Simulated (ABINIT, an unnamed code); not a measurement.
**A GW chain in ABINIT: BaSnF6 (R-3)**

How does a plane-wave GW calculation on BaSnF6 (R-3) run from the first input to the gap?

Program: ABINIT 10.8.3. Level of theory: PBEsol and many-body steps on it, plane waves. Results are calculated unless marked as measured.

**1. Starting point**

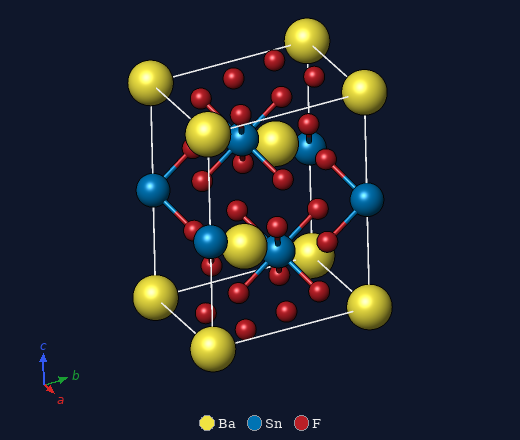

The starting structure, seen slightly off an axis (barium yellow, tin blue, fluorine red). This picture shows the conventional cell, with its axes. Some periodic images of atoms are drawn too.

The cell and positions are those that the Materials Project relaxed with its own functionals (PBE, PBE+U or r2SCAN), kept fixed. Spin-orbit coupling is left out unless a step names it.

**2. Ground state**

This step: ABINIT 10.8.3; DFT, PBEsol, plane waves, norm-conserving pseudopotentials.

The ground-state density comes first.

File run.abi:

```
acell 3*1.0 Angstrom
rprim 
  3.701286472037 2.136938740979 2.468737320700
  -3.701286472037 2.136938740979 2.468737320700
  0.000000000000 -4.273877481957 2.468737320700
ntypat 3
znucl 56 50 9
natom 8
typat 1 2 3 3 3 3 3 3
xred 
  0.000000000000 0.000000000000 0.000000000000
  0.500000000000 0.500000000000 0.500000000000
  0.270237980000 0.163880790000 0.569378450000
  0.569378450000 0.270237980000 0.163880790000
  0.836119210000 0.430621550000 0.729762020000
  0.430621550000 0.729762020000 0.836119210000
  0.729762020000 0.836119210000 0.430621550000
  0.163880790000 0.569378450000 0.270237980000
pp_dirpath "pseudos"
pseudos "Ba.upf, Sn.upf, F.upf"
ecut 36
ngkpt 4 4 4
nshiftk 1
shiftk 0 0 0
kptopt 1
chksymbreak 0
nband 41
occopt 1
tolvrs 1e-10
nstep 60
prtwf 0
optforces 0
optstress 0
indata_prefix "in"
outdata_prefix "out"
tmpdata_prefix "tmp"
```

Run with:

```
> OMP_NUM_THREADS=1 mpirun -n 4 abinit run.abi > log
```

Numbers of over 12 decimals in the logs are rounded to 6 here.

What it wrote:

```text
.Version 10.8.3 of ABINIT. v10.8.2 released Aug 2026.

 Symmetries : space group R-3 (#148); Bravais hR (rhombohedral)
================================================================================
 Values of the parameters that define the memory need of the present run
     intxc =       0    ionmov =       0      iscf =       7    lmnmax =       6
     lnmax =       6     mgfft =      54  mpssoang =       3    mqgrid =    3001
     natom =       8  nloc_mem =       1    nspden =       1   nspinor =       1
    nsppol =       1      nsym =       6    n1xccc =    2501    ntypat =       3
    occopt =       1   xclevel =       2
-    mband =          41        mffmem =           1         mkmem =           4
       mpw =        8174          nfft =      157464          nkpt =          14
================================================================================
  Rough estimation (10% accuracy) of disk space for files :
================================================================================

--------------------------------------------------------------------------------
------------- Echo of variables that govern the present computation ------------
--------------------------------------------------------------------------------
 -outvars: echo values of preprocessed input variables --------
            acell      1.8897261259E+00  1.8897261259E+00  1.8897261259E+00 Bohr

      chksymbreak           0
             ecut      3.60000000E+01 Hartree
-          fftalg         312

              ixc     -116133
              kpt      0.00000000E+00  0.00000000E+00  0.00000000E+00
                       2.50000000E-01  0.00000000E+00  0.00000000E+00
                       5.00000000E-01  0.00000000E+00  0.00000000E+00
                       2.50000000E-01  2.50000000E-01  0.00000000E+00
                       5.00000000E-01  2.50000000E-01  0.00000000E+00
                      -2.50000000E-01  2.50000000E-01  0.00000000E+00
                       2.50000000E-01  5.00000000E-01  0.00000000E+00
                       5.00000000E-01  5.00000000E-01  0.00000000E+00
                       2.50000000E-01  2.50000000E-01  2.50000000E-01
                       5.00000000E-01  2.50000000E-01  2.50000000E-01
                      -2.50000000E-01  2.50000000E-01  2.50000000E-01
[...]
kptrlatt        4    0    0      0    4    0      0    0    4
          kptrlen      3.73081467E+01
P           mkmem           4
            natom           8
            nband          41
            ngfft          54      54      54
             nkpt          14
            nstep          60
             nsym           6
           ntypat           3
              occ      2.000000  2.000000  2.000000  2.000000  2.000000  2.000000
                       2.000000  2.000000  2.000000  2.000000  2.000000  2.000000
                       2.000000  2.000000  2.000000  2.000000  2.000000  2.000000
                       2.000000  2.000000  2.000000  2.000000  2.000000  2.000000
                       2.000000  2.000000  2.000000  2.000000  2.000000  2.000000
                       2.000000  2.000000  2.000000  0.000000  0.000000  0.000000
                       0.000000  0.000000  0.000000  0.000000  0.000000
        optforces           0
        optstress           0
            prtwf           0
            rprim      3.7012864720E+00  2.1369387410E+00  2.4687373207E+00
[...]
spgroup         148

           tolvrs      1.00000000E-10

             xred      0.0000000000E+00  0.0000000000E+00  0.0000000000E+00
[...]
znucl       56.00000   50.00000    9.00000

================================================================================

 chkinp: Checking input parameters for consistency.

================================================================================
== DATASET  1 ==================================================================
-   mpi_nproc: 4, omp_nthreads: 1 (-1 if OMP is not activated)

--- !DatasetInfo
iteration_state: {dtset: 1, }
dimensions: {natom: 8, nkpt: 14, mband: 41, nsppol: 1, nspinor: 1, nspden: 1, mpw: 8174, }
cutoff_energies: {ecut:  36.0, pawecutdg:  -1.0, }
electrons: {nelect:   6.60000000E+01, charge:   0.00000000E+00, occopt:   1.00000000E+00, tsmear:   1.00000000E-02, }

 Real(R)+Recip(G) space primitive vectors, cartesian coordinates (Bohr,Bohr^-1):
 R(1)=  6.9944177  4.0382290  4.6652374  G(1)=  0.0714856  0.0412722  0.0714505
 R(2)= -6.9944177  4.0382290  4.6652374  G(2)= -0.0714856  0.0412722  0.0714505
 R(3)=  0.0000000 -8.0764579  4.6652374  G(3)=  0.0000000 -0.0825444  0.0714505
 Unit cell volume ucvol=  7.9061947E+02 bohr^3
 Angles (23,13,12)=  9.71647875E+01  9.71647875E+01  9.71647875E+01 degrees

 getcut: wavevector=  0.0000  0.0000  0.0000  ngfft=  54  54  54
         ecut(hartree)=     36.000   => boxcut(ratio)=   2.14402

--- Pseudopotential description ------------------------------------------------
- Ba Generated using ONCVPSP code by D. R. Hamann
- 56.00000  10.00000  180301                  znucl, zion, pspdat
12 -116133 2 -1 1936                          pspcod,pspxc,lmax,lloc,mmax
     nproj     2     2     2
  pspatm : epsatm=   26.37418133
         --- l  ekb(1:nproj) -->
[...]
pspatm: atomic psp has been read  and splines computed

[...]
pspatm : epsatm=   32.44585810
         --- l  ekb(1:nproj) -->
[...]
pspatm: atomic psp has been read  and splines computed

- F Generated using ONCVPSP code by D. R. Hamann
-  9.00000   7.00000  180301                  znucl, zion, pspdat
12 -116133 2 -1 832                           pspcod,pspxc,lmax,lloc,mmax
     nproj     2     2     1
  pspatm : epsatm=    4.89824381
         --- l  ekb(1:nproj) -->
[...]
2   -2.394754
 pspatm: atomic psp has been read  and splines computed

   5.82182715E+03                                ecore*ucvol(ha*bohr**3)
--------------------------------------------------------------------------------

_setup2: Arith. and geom. avg. npw (full set) are    8157.328    8157.322

================================================================================

--- !BeginCycle
iteration_state: {dtset: 1, }
solver: {iscf: 7, nstep: 60, nline: 4, wfoptalg: 0, }
tolerances: {tolvrs: 1.00E-10, }

     iter   Etot(hartree)      deltaE(h)  residm     vres2
 ETOT  1  -253.84509927410    -2.538E+02 2.047E-01 8.407E+02
 ETOT  2  -254.29123146530    -4.461E-01 1.008E-02 3.901E+02
 ETOT  3  -254.45474394867    -1.635E-01 1.112E-02 3.230E+01
 ETOT  4  -254.46260130912    -7.857E-03 4.259E-03 6.895E-01
 ETOT  5  -254.46274996079    -1.487E-04 9.897E-04 4.700E-02
 ETOT  6  -254.46275901574    -9.055E-06 5.432E-04 1.814E-03
 ETOT  7  -254.46275906507    -4.933E-08 2.978E-04 1.989E-04
 ETOT  8  -254.46275908587    -2.080E-08 2.151E-04 1.290E-05
 ETOT  9  -254.46275908695    -1.077E-09 2.032E-04 1.925E-07
 ETOT 10  -254.46275908695    -4.064E-12 1.671E-04 4.122E-09
 ETOT 11  -254.46275908696    -2.331E-12 1.502E-04 9.369E-11

 At SCF step   11       vres2   =  9.37E-11 < tolvrs=  1.00E-10 =>converged.

--- !ResultsGS
iteration_state: {dtset: 1, }
comment   : Summary of ground state results
lattice_vectors:
- [  6.9944177,   4.0382290,   4.6652374, ]
- [ -6.9944177,   4.0382290,   4.6652374, ]
- [  0.0000000,  -8.0764579,   4.6652374, ]
lattice_lengths: [   9.32704,    9.32704,    9.32704, ]
lattice_angles: [ 97.165,  97.165,  97.165, ] # degrees, (23, 13, 12)
lattice_volume:   7.9061947E+02
convergence: {deltae: -2.331E-12, res2:  9.369E-11, residm:  1.502E-04, diffor:  0.000E+00, }
etotal    :  -2.54462759E+02
entropy   :   0.00000000E+00
fermie    :   1.18866579E-02
cartesian_stress_tensor: null
pressure_GPa: null
xred      :
- [  0.0000E+00,   0.0000E+00,   0.0000E+00, Ba]
- [  5.0000E-01,   5.0000E-01,   5.0000E-01, Sn]
- [  2.7024E-01,   1.6388E-01,   5.6938E-01,  F]
- [  5.6938E-01,   2.7024E-01,   1.6388E-01,  F]
- [  8.3612E-01,   4.3062E-01,   7.2976E-01,  F]
- [  4.3062E-01,   7.2976E-01,   8.3612E-01,  F]
- [  7.2976E-01,   8.3612E-01,   4.3062E-01,  F]
- [  1.6388E-01,   5.6938E-01,   2.7024E-01,  F]
cartesian_forces: null
force_length_stats: {min: null, max: null, mean: null, }

 Integrated electronic density in atomic spheres:
 ------------------------------------------------
 Atom  Sphere_radius  Integrated_density
[...]
================================================================================

 ----iterations are completed or convergence reached----

 Mean square residual over all n,k,spin=   52.413E-08; max=  15.018E-05
 reduced coordinates (array xred) for    8 atoms
[...]
0.569378450000      0.270237980000      0.163880790000
       0.836119210000      0.430621550000      0.729762020000
       0.430621550000      0.729762020000      0.836119210000
       0.729762020000      0.836119210000      0.430621550000
       0.163880790000      0.569378450000      0.270237980000
 rms dE/dt=  0.0000E+00; max dE/dt=  0.0000E+00; dE/dt below (all hartree)
    1       0.000000000000      0.000000000000      0.000000000000
    2       0.000000000000      0.000000000000      0.000000000000
    3       0.000000000000      0.000000000000      0.000000000000
    4       0.000000000000      0.000000000000      0.000000000000
    5       0.000000000000      0.000000000000      0.000000000000
    6       0.000000000000      0.000000000000      0.000000000000
    7       0.000000000000      0.000000000000      0.000000000000
    8       0.000000000000      0.000000000000      0.000000000000

 cartesian coordinates (angstrom) at end:
    1      0.000000     0.000000     0.000000
    2      0.000000     5e-13     3.703106
    3      0.393658    -1.505769     2.477371
    4      1.107205     1.093802     2.477371
    5      1.500863    -0.411966     4.928841
    6     -1.107205    -1.093802     4.928841
    7     -0.393658     1.505769     4.928841
    8     -1.500863     0.411966     2.477371
 length scales=  1.889726125908  1.889726125908  1.889726125908 bohr
              =  1.000000000000  1.000000000000  1.000000000000 angstroms
 prteigrs : about to open file out_EIG
 Fermi (or HOMO) energy (hartree) =   0.01189   Average Vxc (hartree)=  -0.37020
 Eigenvalues (hartree) for nkpt=  14  k points:
 kpt#   1, nband= 41, wtk=  0.01563, kpt=  0.0000  0.0000  0.0000 (reduced coord)
  -0.83446   -0.74716   -0.74716   -0.73661   -0.71361   -0.71047   -0.71047   -0.65579
  -0.65559   -0.65559   -0.61289   -0.61289   -0.28776   -0.28760   -0.28760   -0.18541
  -0.09586   -0.08033   -0.08033   -0.05794   -0.05794   -0.04289   -0.03053   -0.03053
  -0.02123   -0.02123   -0.01652   -0.01245   -0.01245   -0.00963    0.00888    0.00888
   0.01145    0.20651    0.37161    0.37161    0.39358    0.39895    0.39895    0.42601
   0.42782
 prteigrs : prtvol=0 or 1, do not print more k-points.

--- !EnergyTerms
iteration_state     : {dtset: 1, }
comment             : Components of total free energy in Hartree
kinetic             :  1.51035437943717E+02
hartree             :  7.41193593186182E+01
xc                  : -6.11474224225362E+01
Ewald energy        : -1.61414227303062E+02
psp_core            :  7.36362731299270E+00
local_psp           : -2.29379251728315E+02
non_local_psp       : -3.50402822083707E+01
total_energy        : -2.54462759086955E+02
total_energy_eV     : -6.92428442273315E+03
band_energy         : -1.99582977616365E+01

== END DATASET(S) ==============================================================
================================================================================

 -outvars: echo values of variables after computation  --------
           etotal     -2.5446275909E+02
            nband          41
             nkpt          14
          spgroup         148
 [... the other variables as echoed above ...]

 Calculation completed.
```

Run time: 2.1 min. Hardware: 4 MPI ranks of Arm Neoverse N1, shared host; peak memory 0.45 GiB.

This step gave:

* total energy: -6924.2844 eV
* gap: 5.296 eV
* k of the valence top: 0.5, 0, 0
* k of the conduction bottom: 0, 0, 0
* least direct gap: 5.308 eV

The gap is indirect, with the least direct gap 0.012 eV higher.

(Continued in part 2 of 3.)

[Paths, hosts, dates, memory and timing lines, banners, echoed tables and standing remarks are left out of the program output.]

[Logs are printed without paths, hosts, clocks, repeated set-up lines and the standing remarks that a program may print on its own settings, such as how far it seeks lower states.]

[Runs of the session that timed out or met a known fault of the program may be left out.]

[Hosts, paths, dates, database ids (printed as entryN), source tags and the programs' standing remarks are cut or masked in the printed files.]

[G0W0 gaps are taken among the corrected bands and points alone; a level outside them can change the order at an edge.]

[Where the unnamed code stands beside ABINIT at settings called matched, ABINIT's density can come from a denser mesh and the files from another edition; pairs whose starting gaps differed by over 0.03 eV were left out, so agreement reads better than it is.]
